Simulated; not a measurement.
## From LDA to G0W0: Zr3N4 (R-3m)

Wanted: the gap of Zr3N4 (R-3m) with a many-body correction, and the time that it takes.

Method: LDA, then G0W0 on it, plane waves, PAW.

## (1) Starting point

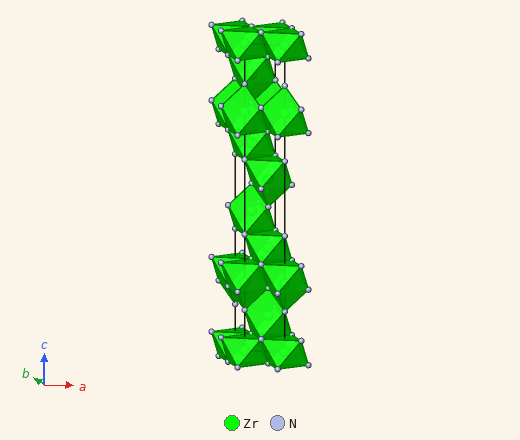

The cell as given, slightly off an axis (zirconium green, nitrogen light blue). This picture shows the conventional cell, with its axes. Some periodic images of atoms are drawn too.

Coordinates:

```cif
data_structure
_symmetry_space_group_name_H-M 'P 1'
_symmetry_Int_Tables_number 1
_cell_length_a 8.6803
_cell_length_b 8.6803
_cell_length_c 8.6803
_cell_angle_alpha 22.827
_cell_angle_beta 22.827
_cell_angle_gamma 22.827
_cell_volume 86.38
loop_
_atom_site_label
_atom_site_type_symbol
_atom_site_fract_x
_atom_site_fract_y
_atom_site_fract_z
_atom_site_occupancy
Zr1 Zr 0.22195 0.22195 0.22195 1
Zr2 Zr 0.77805 0.77805 0.77805 1
Zr3 Zr 0.00000 0.00000 0.00000 1
N4 N 0.62178 0.62178 0.62178 1
N5 N 0.86794 0.86794 0.86794 1
N6 N 0.13206 0.13206 0.13206 1
N7 N 0.37822 0.37822 0.37822 1
```

The cell and positions are those that the Materials Project relaxed with its own functionals (PBE, PBE+U or r2SCAN), kept fixed.

The logs state that the PAW files were generated under PBE.

## (2) The LDA band structure

Levels along a band path and on the mesh show where this functional puts the band edges.

This step: DFT, LDA, plane waves, PAW; PAW set soft_1.

File input.yaml:

```yaml
crystal:
  lattice:
    - [1.7177219876, 0.9917272519, 8.4506936434]
    - [-1.7177219876, 0.9917272519, 8.4506936434]
    - [0.0, -1.9834545038, 8.4506936434]
  atoms:
    - { symbol: Zr, position: [0.22195289, 0.22195289, 0.22195289] }
    - { symbol: Zr, position: [0.77804711, 0.77804711, 0.77804711] }
    - { symbol: Zr, position: [0.0, 0.0, 0.0] }
    - { symbol: "N", position: [0.62178125, 0.62178125, 0.62178125] }
    - { symbol: "N", position: [0.86793999, 0.86793999, 0.86793999] }
    - { symbol: "N", position: [0.13206001, 0.13206001, 0.13206001] }
    - { symbol: "N", position: [0.37821875, 0.37821875, 0.37821875] }
kpoints:
  mp_grid: { grid: [8, 8, 8] }
  band_path:
    path:
      - [[0.0, 0.0, 0.0], [0.5, 0.5, 0.5], [0.82415194, 0.17584806, 0.5]]
      - [[0.5, -0.17584806, 0.17584806], [0.5, 0.0, 0.0], [0.0, 0.0, 0.0], [0.33792403, -0.33792403, 0.0]]
      - [[0.66207597, 0.0, 0.33792403], [0.5, 0.0, 0.5], [0.0, 0.0, 0.0]]
    npoints: 10
hamiltonian:
  xc: lda
  pseudopotentials: { kind: paw, paw: { folder: soft_1 }, xc_functional: pbe }
scf:
  occupations: { method: fermi_dirac, width: 0.02 }
  n_extra_bands: 6
output:
  eigenvalues: true
  write_density: true
  write_potential: true
  elf: true
  volumetric_format: npy
```

The run is started by

```sh
> dft run input.yaml --threads 4 --pin off --max-ram 138240MiB --backend cuda --events-out ev --progress --plain --runs-dir out --devices 1 --max-vram 26GiB
```

Numbers of over 12 decimals in the logs are rounded to 6 here.

The log of the run:

```text
basis.fft_grid_basis auto: the FFT boxes are laid along the combinations [[1, -1, 0], [0, 1, 0], [0, -1, 1]] of the cell's own vectors, 3.435, 8.680 and 3.435 Å long. The dense box has 24×60×24 points. Along the cell's own vectors, as sized, it would have 60×60×60, 6.25 times as many. Of the 12 symmetry operations that the crystal satisfies within crystal.symmetry.tolerance (time reversal apart; of a slab, those that [...]
scf.n_extra_bands = 6 over 28 filled bands (N_el = 56.0): the run solves 34 bands
GPUs: using 1 of 1 available (devices: 1).
Engine: dft, x86_64-unknown-linux-gnu
Pseudopotentials: kind: paw
Pseudopotential: Zr, paw, valence charge 12, recommended cutoff 420 eV (normal), soft_1/Zr.paw
Pseudopotential: N, paw, valence charge 5, recommended cutoff 420 eV (normal), soft_1/N.paw
Functional definition: SPW92
  exchange = slater_x
  correlation = pw_c
device memory: the entry about to start is reckoned to put 3.6 GiB on a device that reports 30.1 GiB free (of which the cap on the GPU budget leaves the run 26.0 GiB)
GPU FFT provider: cuFFT
GPU libraries: cuBLAS 13.8.2, cuFFT 12.4.0, cuSOLVER 12.3.4
Crystal: 7 atoms, lattice volume = 86.375 Å³
Basis set: ecut = 420 eV, 1709 PW (Γ), FFT grids on a1−a2, a2, −a2+a3
Bands: 34, of which v1, the nominal top of the filled ones, is band 28 counted from 1 (27 counted from 0)
Symmetry: 12 space group operations
Space group: R-3m (ITA 166), of the structure as read, at distance tolerance 4.4e-5 Å
k-points: 65 of 512
Non-local potential: Zr, projectors of the file, l = 0: 3, l = 1: 2, l = 2: 2, l = 3: 1
Non-local potential: N, projectors of the file, l = 0: 2, l = 1: 2, l = 2: 1
PAW form: soft (Blöchl's): semilocal exchange-correlation on the pseudo side does not see the compensation charge
PAW frozen core: Zr, regenerated for the run's functional, and the local potential with it (the file was generated under x = pbe(κ = 0.804, μ = 0.219515), c = pbe(β = 0.066725))
PAW frozen core: N, regenerated for the run's functional, and the local potential with it (the file was generated under x = pbe(κ = 0.804, μ = 0.219515), c = pbe(β = 0.066725))
PAW one-centre angular grid: Zr, 590 points (default); XC on 64 Gauss nodes
PAW one-centre angular grid: N, 110 points (default); XC on 64 Gauss nodes
Initial density: superposition of atomic densities (chi_scale 0.1, normalization cell, long waves kept (reshape's long-wave potential 0.20 eV rms))
Initial wavefunctions: pseudopotential atomic-orbital guess
GPU buffer pool allocated for 34560 grid points (all kernels)
GPU transforms: local potential and band sums: pruned to the plane-wave sphere, on 24×60×24
Functional: x = slater, c = lda
SCF iter   1: F=—  HF=-13741.538144 eV  |F-HF|=—  |Δ(HF+E_count)|=         —  Δρ=8.40e-2  dr2=7.69e0  ethr=3.10e-3  ⟨swp⟩=5.8  Hψ=8819  notcnv=0
preconditioner: auto → Resta (q_TF=auto, 2.538 Å⁻¹)  ε∞=3.9  [insulator: Δε(μ)=2.112 eV  Ē_g=16.490 eV  σ=0.020 eV  W_gap=1.00  n_scr=30 (ndim 8)  ℏωp=28.3 eV  f_vac=0.000  D(μ)=0.00/eV (n_scr^D=0)  ε∞_Penn≈3.9]
SCF iter   2: F=—  HF=-13739.863504 eV  |F-HF|=—  |Δ(HF+E_count)|=    1.67e0  Δρ=4.13e-2  dr2=9.20e-1  ethr=3.10e-3  ⟨swp⟩=2.9  Hψ=4245  notcnv=0  defer=109
SCF iter   3: F=—  HF=-13739.689999 eV  |F-HF|=—  |Δ(HF+E_count)|=   1.74e-1  Δρ=1.91e-2  dr2=2.39e-1  ethr=1.64e-3  ⟨swp⟩=2.9  Hψ=3834  notcnv=0  defer=22
SCF iter   4: F=—  HF=-13739.638962 eV  |F-HF|=—  |Δ(HF+E_count)|=   5.10e-2  Δρ=6.25e-3  dr2=3.20e-2  ethr=4.27e-4  ⟨swp⟩=2.1  Hψ=2557  notcnv=0  defer=22
SCF iter   5: F=—  HF=-13739.632551 eV  |F-HF|=—  |Δ(HF+E_count)|=   6.41e-3  Δρ=1.04e-3  dr2=1.18e-3  ethr=5.72e-5  ⟨swp⟩=2.2  Hψ=3321  notcnv=0  defer=22
SCF iter   6: F=—  HF=-13739.632499 eV  |F-HF|=—  |Δ(HF+E_count)|=   5.19e-5  Δρ=4.93e-4  dr2=2.42e-4  ethr=2.11e-6  ⟨swp⟩=2.2  Hψ=3509  notcnv=0  defer=22
SCF iter   7: F=—  HF=-13739.632509 eV  |F-HF|=—  |Δ(HF+E_count)|=   9.58e-6  Δρ=2.11e-4  dr2=4.57e-5  ethr=4.32e-7  ⟨swp⟩=2.0  Hψ=3225  notcnv=0  defer=22
SCF iter   8: F=—  HF=-13739.632556 eV  |F-HF|=—  |Δ(HF+E_count)|=   4.74e-5  Δρ=4.58e-5  dr2=1.92e-6  ethr=8.17e-8  ⟨swp⟩=2.0  Hψ=3083  notcnv=0  defer=22
SCF iter   9: F=-13739.632556 eV  HF=-13739.632556 eV  |F-HF|=1.90e-8  |Δ(HF+E_count)|=   1.14e-7  Δρ=8.50e-6  dr2=6.90e-8  ethr=1.79e-10  ⟨swp⟩=4.7  Hψ=7776  notcnv=0
SCF 1 converged in 9 iterations: F = -13739.632556 eV  dr2 = 6.90e-8
  greatest PAW one-centre occupation: 0.994 electrons in one spin orbital (limit 2), on the Zr atom at site 1 (counted from 0), in its partial waves of l = 0
device memory: the entry about to start is reckoned to put 3.1 GiB on a device that reports 54.8 GiB free (of which the cap on the GPU budget leaves the run 26.0 GiB)
NSCF: frozen V_eff on 73 k-points, pencils in batches of 32, up to order 152
SCF converged after 9 iterations
Free energy (F): -13739.632556 eV
Harris-Foulkes:  -13739.632556 eV  (|F-HF|=1.90e-8)
Internal energy: -13739.632556 eV  (E = F + TS)
E sigma→0 (E₀):  -13739.632556 eV
Fermi energy:    14.456902 eV
--- Per-component energies (eV) ---
  E_band       = -177.329480
  E_kinetic    = 1461.905528
  E_local      = -2231.289803  (includes V_loc(G=0)·N_el)
  E_nonlocal   = 375.778510
  E_hartree    = 720.457793
  E_xc         = -699.171030
  E_vxc        = -851.231643  (∫ρ·V_xc dr)
  E_paw        = -9049.062401  (= ΣΔE_a)
  E_vpaw       = -373.410656  (= ΣTr[D̂ρ^β])
  E_aug_tail   = 0.003404  (compensation charges beyond the density's cutoff)
  E_ewald      = -4319.685935
  E_core_change = 1.431377  (= ΣΔE_core)
  E_smearing   = -0.000000  (= −TS)
  E_closure    = -0.000000  (closes the sum)
  Σ components = -13739.632556   (vs F -13739.632556, Δ=0.00e0)
--- Band table (eV; the first three rows and the last of 65) ---
  k-point 0: bands = [... 24 lower, 11.3016, 12.8157, 12.8157, 13.9586, 15.0587, 15.0587, 15.6978, 16.9021, ... 2 higher]
  k-point 1: bands = [... 24 lower, 11.8994, 12.0297, 12.4678, 13.5341, 15.2988, 15.6157, 15.9934, 16.5922, ... 2 higher]
  k-point 2: bands = [... 24 lower, 11.2617, 12.0972, 12.4555, 12.8974, 15.1484, 16.1996, 16.6653, 16.8030, ... 2 higher]
  k-point 64: bands = [... 24 lower, 12.3794, 12.8813, 12.8813, 13.2462, 15.3030, 15.3030, 15.9316, 16.2917, ... 2 higher]
```

Run time: 9.7 s. Hardware: 1 × NVIDIA H100 80GB HBM3 (shared by 3 runs) with 4 threads of AMD EPYC 7R13 (Zen 3), shared host; peak memory 0.93 GiB; 4.3 s of CPU time.

Numbers from this step:

- filled bands: 28
- gap: 1.038 eV
- valence top at: Γ
- conduction bottom at: F
- least direct gap: 1.100 eV

Over mesh and path the gap is 1.038 eV, from k = Γ to k = (0.500, 0.000, 0.500). The least direct gap found is 1.100 eV, at k = Γ.

Electronic bands along the path, in eV, zero at the top of the highest nominally filled band:

| point | band 25 | band 26 | band 27 | band 28 | band 29 | band 30 | band 31 | band 32 |
| --- | --- | --- | --- | --- | --- | --- | --- | --- |
| Γ | -2.66 | -1.14 | -1.14 | 0.00 | 1.10 | 1.10 | 1.74 | 2.94 |
| T | -1.58 | -1.08 | -1.08 | -0.71 | 1.34 | 1.34 | 1.97 | 2.33 |
| H2 | -2.57 | -2.12 | -1.65 | -1.20 | 1.37 | 1.78 | 2.00 | 3.22 |
| jump to H0 | -2.57 | -2.12 | -1.65 | -1.20 | 1.37 | 1.78 | 2.00 | 3.22 |
| L | -2.10 | -1.94 | -1.48 | -1.18 | 1.23 | 2.94 | 3.04 | 3.23 |
| Γ | -2.66 | -1.14 | -1.14 | 0.00 | 1.10 | 1.10 | 1.74 | 2.94 |
| S0 | -2.52 | -2.15 | -1.62 | -1.20 | 1.36 | 1.83 | 1.94 | 3.24 |
| jump to S2 | -2.52 | -2.15 | -1.62 | -1.20 | 1.36 | 1.83 | 1.94 | 3.24 |
| F | -2.05 | -1.54 | -1.39 | -1.16 | 1.04 | 3.13 | 3.21 | 3.32 |
| Γ | -2.66 | -1.14 | -1.14 | 0.00 | 1.10 | 1.10 | 1.74 | 2.94 |

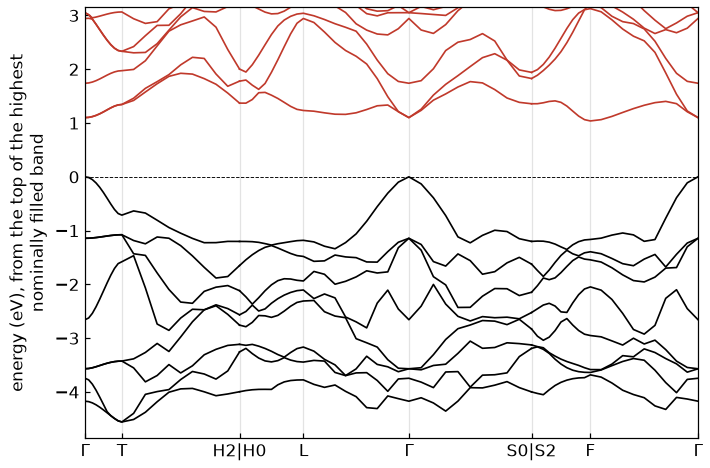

Electronic bands along the path; lines of filled and empty bands in two colours.

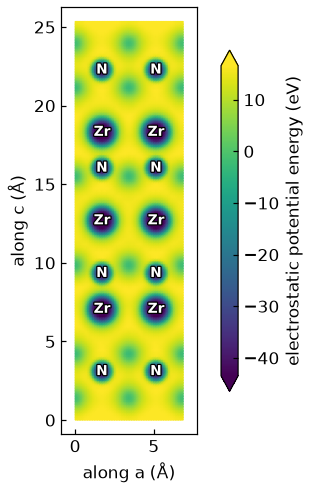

Electrostatic potential energy in the ac plane of the conventional cell at fractional y = 0.000, with atoms of Zr and N within 0.2 Å of it. With pseudopotentials it is smooth inside the atoms' cores, unlike the true potential. The map starts off the cell's origin, so that atoms lie inside it.

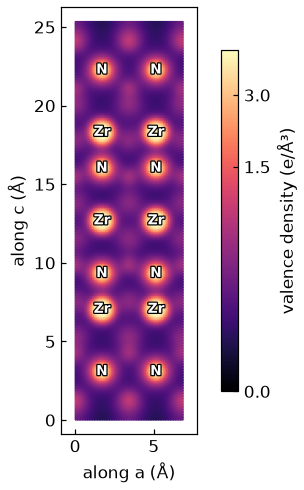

Valence density in the ac plane of the conventional cell at fractional y = 0.000, with atoms of Zr and N within 0.2 Å of it. It is the smooth field of the valence electrons, not physical close to the nuclei. The map starts off the cell's origin, so that atoms lie inside it. The colour scale is stretched toward low values.

(Continued in part 2 of 3.)

[Paths, hosts, dates, memory and timing lines, banners, echoed tables and standing remarks are left out of the program output.]

[Logs are printed without paths, hosts, clocks, repeated set-up lines and the standing remarks that a program may print on its own settings, such as how far it seeks lower states.]

[Runs of the session that timed out or met a known fault of the program may be left out.]

[Cells called generated may have been cut or substituted from an entry of the Crystallography Open Database or the Materials Project.]

[Hosts, paths, dates, database ids (printed as entryN), source tags and the programs' standing remarks are cut or masked in the printed files.]

[Where an RPA ε∞ is given, it is that of the G0W0 mesh and is not shown converged in it. Names of k-points follow the symmetry that the program found, which can be lower than the space group named. Band edges on a path are those of the sampled points; other points can move an edge, and change direct to indirect where valleys lie close.]

[Hybrid gaps are those of their k-mesh and are not shown converged in it.]
